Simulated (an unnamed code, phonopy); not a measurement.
# BeSe (F-43m): phonons against volume, part 4 of 4

Wanted: mode Grüneisen parameters of BeSe and a free-energy fit over volumes.

Measurements to reproduce:
- bulk modulus 92 GPa near room temperature (given in “High-Throughput Prediction of Finite-Temperature Properties using the Quasi-Harmonic Approximation”, 2016, arXiv:1603.06924)

unnamed code; DFT PBE, scalar-relativistic, plane waves, PAW.

So far. Step 14 (Single point at a scaled cell, V/V0 1.05): The run ends at a pressure of -3.33 GPa. Step 15 (Lattice dynamics at this volume, V/V0 1.05): No mode is imaginary beyond numerical noise at the solved wavevectors. The highest zone-centre mode (no LO–TO term) moved by -6.8 % for a volume change of +5.0 %.

The database entry behind the starting cell differs from later determinations by our own check (about 1.3 % short), so it need not match the best structure at ambient conditions.

**16. How the modes move with volume (continued)**

Volume series, by row:

| V/V0 | V (Å³/atom) | pressure (GPa) | E - E0 (meV/atom) | gap (eV) | zero-point energy (meV/atom) | lowest on the path (cm⁻¹) | highest at Gamma without the LO-TO term (cm⁻¹) |
| --- | --- | --- | --- | --- | --- | --- | --- |
| 0.97 | 16.83 | 2.437 | 3.872 | 2.609 | 61.72 | 0 | 513 |
| 0.985 | 17.09 | 1.178 | 0.95 | 2.643 | 60.57 | 0 | 502.2 |
| 1 | 17.35 | 0.007 | 0 | 2.674 | 59.44 | 0 | 491.6 |
| 1.015 | 17.61 | -1.08 | 0.882 | 2.705 | 58.33 | 0 | 481.4 |
| 1.03 | 17.87 | -2.09 | 3.466 | 2.734 | 57.25 | 0 | 471.3 |
| 1.05 | 18.22 | -3.327 | 9.356 | 2.77 | 55.84 | 0 | 458.3 |

Table of optical frequency at Gamma without the LO-TO term, mode 4 by V/V0:

| V/V0 | optical frequency at Gamma without the LO-TO term, mode 4 (cm⁻¹) |
| --- | --- |
| 0.9700 | 513 |
| 0.9850 | 502 |
| 1.0000 | 492 |
| 1.0150 | 481 |
| 1.0300 | 471 |
| 1.0500 | 458 |

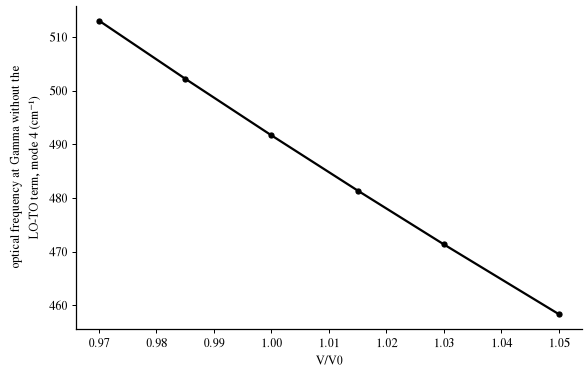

Optical frequency at Gamma without the LO-TO term, mode 4 against V/V0.

Grüneisen at points, by row:

| point | branch | frequency (cm⁻¹) | mode Grüneisen parameter |
| --- | --- | --- | --- |
| Γ | 4 | 491.7 | 1.41 |
| Γ | 6 | 560 | 0.98 |
| X | 1 | 140.8 | -0.15 |
| X | 3 | 216.7 | 1.1 |
| X | 4 | 441.8 | 1.89 |
| X | 6 | 596.6 | 0.98 |
| U | 1 | 135.1 | -0.05 |
| U | 2 | 176.8 | 0.34 |
| U | 3 | 200.8 | 1.07 |
| U | 4 | 449.3 | 1.85 |
| U | 5 | 450.7 | 1.8 |
| U | 6 | 550.3 | 1.09 |
| K | 1 | 135.1 | -0.05 |
| K | 2 | 176.8 | 0.34 |
| K | 3 | 200.8 | 1.07 |
| K | 4 | 449.3 | 1.85 |
| K | 5 | 450.7 | 1.8 |
| K | 6 | 550.3 | 1.09 |
| L | 1 | 100.6 | -0.23 |
| L | 3 | 216.3 | 1.02 |
| L | 4 | 476.4 | 1.59 |
| L | 6 | 552.4 | 1.12 |
| W | 1 | 162.5 | 0.3 |
| W | 2 | 173.7 | 0.27 |
| W | 3 | 192.2 | 1.11 |
| W | 4 | 443 | 1.88 |
| W | 5 | 477.8 | 1.72 |
| W | 6 | 519.2 | 1.12 |

**17. Quasi-harmonic fit by phonopy**

Numbers from this step:

```
volume expansion coefficient at 300 K : 24.1 1e-6/K
isothermal bulk modulus at 300 K      : 71.87 GPa
C_P at 300 K                          : 20.20 J/mol-atom/K
Grüneisen parameter at 300 K          : 0.914
```

The energy (each curve on its own zero) by volume; values in meV/atom:

| volume (Å³/atom) | static | F at 0 K | F at 300 K | F at 900 K |
| --- | --- | --- | --- | --- |
| 16.830 | 3.87 | 6.74 | 7.77 | 13.0 |
| 17.090 | 0.95 | 2.66 | 3.31 | 6.53 |
| 17.351 | 0 | 0.58 | 0.83 | 2.01 |
| 17.611 | 0.88 | 0.36 | 0.19 | -0.69 |
| 17.871 | 3.47 | 1.86 | 1.27 | -1.7 |
| 18.218 | 9.36 | 6.34 | 5.16 | -0.64 |

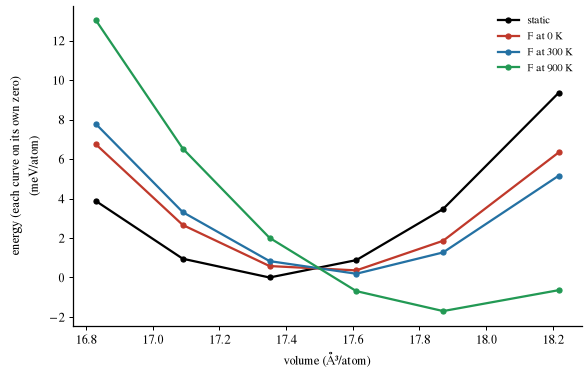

Energy (each curve on its own zero) against volume.

Phonopy-qha, vinet fit of F(V) at each temperature; no electronic free energy. Qha vinet, by row:

| T (K) | fitted volume (Å³/atom) | alpha_V (1e-6/K) | B_T (GPa) | C_P (J/mol-atom/K) | Grueneisen |
| --- | --- | --- | --- | --- | --- |
| 100 | 17.52 | 6.44 | 73.35 | 9.282 | 0.5355 |
| 150 | 17.52 | 11.98 | 73.1 | 13.23 | 0.6989 |
| 200 | 17.54 | 17.16 | 72.74 | 16.34 | 0.8091 |
| 250 | 17.55 | 21.17 | 72.32 | 18.6 | 0.8742 |
| 300 | 17.57 | 24.1 | 71.87 | 20.2 | 0.9137 |
| 350 | 17.6 | 26.26 | 71.39 | 21.34 | 0.9392 |
| 400 | 17.62 | 27.9 | 70.9 | 22.18 | 0.9568 |
| 450 | 17.65 | 29.18 | 70.4 | 22.8 | 0.9697 |
| 500 | 17.67 | 30.21 | 69.89 | 23.29 | 0.9796 |
| 550 | 17.7 | 31.08 | 69.38 | 23.67 | 0.9875 |
| 600 | 17.73 | 31.82 | 68.85 | 23.98 | 0.9942 |
| 650 | 17.76 | 32.48 | 68.33 | 24.23 | 0.9999 |
| 700 | 17.78 | 33.07 | 67.8 | 24.45 | 1.005 |
| 750 | 17.81 | 33.62 | 67.26 | 24.64 | 1.01 |
| 800 | 17.84 | 34.13 | 66.72 | 24.81 | 1.014 |
| 850 | 17.88 | 34.62 | 66.18 | 24.96 | 1.018 |

Volume expansion coefficient, phonopy-qha, Vinet against temperature:

| temperature (K) | volume expansion coefficient, phonopy-qha, Vinet (1e-6/K) |
| --- | --- |
| 75 | 4.02 |
| 125 | 9.14 |
| 200 | 17.2 |
| 250 | 21.2 |
| 325 | 25.3 |
| 375 | 27.1 |
| 450 | 29.2 |
| 500 | 30.2 |
| 575 | 31.5 |
| 625 | 32.2 |
| 700 | 33.1 |
| 750 | 33.6 |
| 825 | 34.4 |
| 875 | 34.9 |

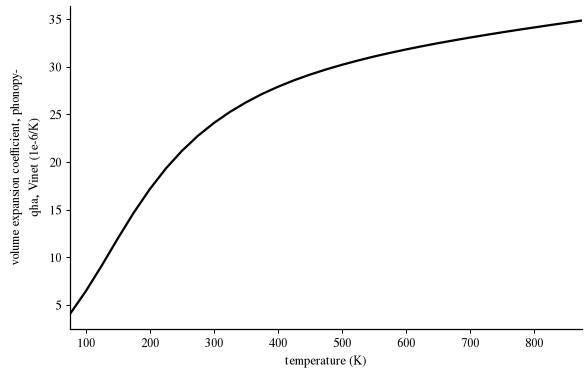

Volume expansion coefficient, phonopy-qha, Vinet, plotted against temperature.

The fit gives a volume expansion of 24.1 × 10⁻⁶/K at 300 K.

**18. Summary of results**

| Quantity | Value |
| --- | --- |
| volume expansion coefficient at 300 K | 24.1 1e-6/K |
| isothermal bulk modulus at 300 K | 71.87 GPa |
| C_P at 300 K | 20.20 J/mol-atom/K |
| Grüneisen parameter at 300 K | 0.914 |
| mean mode Grüneisen parameter at 300 K | 0.894 |

What this shows: Near room temperature BeSe expands by 24.1 × 10⁻⁶/K in volume by PBE, with C_P = 20.2 J/(mol K) per mole of atoms and B_T = 71.9 GPa. C_P at room temperature is 81 % of the classical 3R an atom, so the stiffest modes are still partly frozen out. A measured bulk modulus near room temperature is 92 GPa (arXiv:1603.06924); the calculated 71.9 GPa differs by -22 %. The table does not say whether its value is isothermal or adiabatic. The heat-capacity-weighted Grüneisen parameter goes from 0.353 at 50 K to 0.974 at 800 K; 5 % of the modes stiffen on expansion. Weighting γ by the density of states and each mode's heat capacity at 300 K, modes below 200 cm⁻¹ give about 26 % of the sum of γC that drives the expansion, those up to 400 cm⁻¹ 7 % and the rest 67 %. Among the labelled points γ is largest for branch 4 at X (442 cm⁻¹, 1.9) and most negative for branch 1 at L (101 cm⁻¹, -0.23). The log warns that the k-mesh is coarse for the response calculation and asks for a check on a denser one. The interpolation has no quadrupole term, so branches near the zone centre are less sure, since this crystal has sites that are not centres of inversion.

Measured cost of this study's runs, whether or not they are used above (unnamed code, PBE, BeSe, 2 atoms, cutoff 420 eV), all on 2 threads of Arm Neoverse V2, shared host:

| run | k-mesh | q-mesh | runs | wall time |
| --- | --- | --- | --- | --- |
| SCF | 6×6×6 | – | 1 | 0.81 s |
| cell relaxation | 8×8×8 | – | 2 | 2.4 to 5.6 s each |
| DFPT phonons | 8×8×8 | 4×4×4 | 6 | 2.1 to 2.4 min each |
| SCF | 8×8×8 | – | 5 | 1 to 1.4 s each |

[Logs are printed without paths, hosts, clocks, repeated set-up lines and the standing remarks that a program may print on its own settings, such as how far it seeks lower states.]

[Hosts, paths, dates, database ids (printed as entryN), source tags and the programs' standing remarks are cut or masked in the printed files.]

[A step with changed settings may run another functional than the one named; its input shows which.]

[Of the runs on displaced cells, only some may be shown.]
